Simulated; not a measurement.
# RbCu₂Br₃: crystal structure

RbCu₂Br₃ in the orthorhombic space group Cmcm, with a = 10.069 Å, b = 12.685 Å and c = 5.134 Å. The picture shows the structure after relaxing cell and atoms with PBEsol.

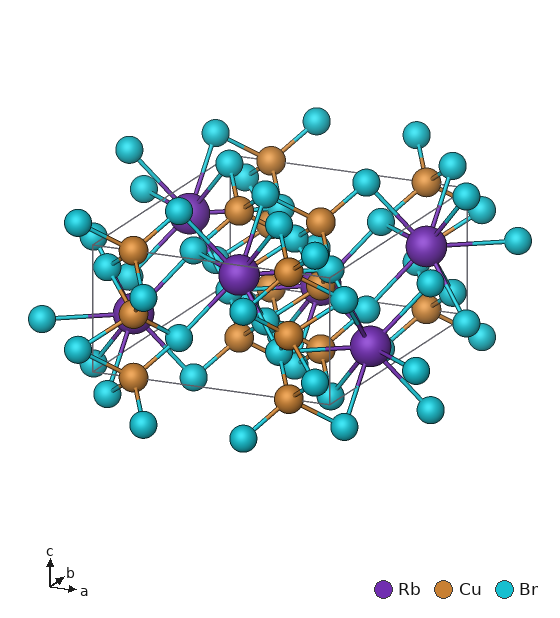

The frame is the conventional cell. Atoms beyond the cell are drawn where they complete the neighbours of those inside.

**How many Br atoms surround each Rb, and how far away?** Eight Br, six at 3.46–3.52 Å and two at 3.60 Å.

**How many Br atoms surround each Cu, and how far away?** Four Br, two at 2.40 Å and two at 2.55 Å.

Whether RbCu₂Br₃ takes this structure at room conditions isn't tested here.

Measured cost: 45 s on 4 threads of Arm Neoverse V2, shared host (cell relaxation, PBEsol, RbCu2Br3, 12 atoms, k-mesh 4×4×5, cutoff 420 eV).
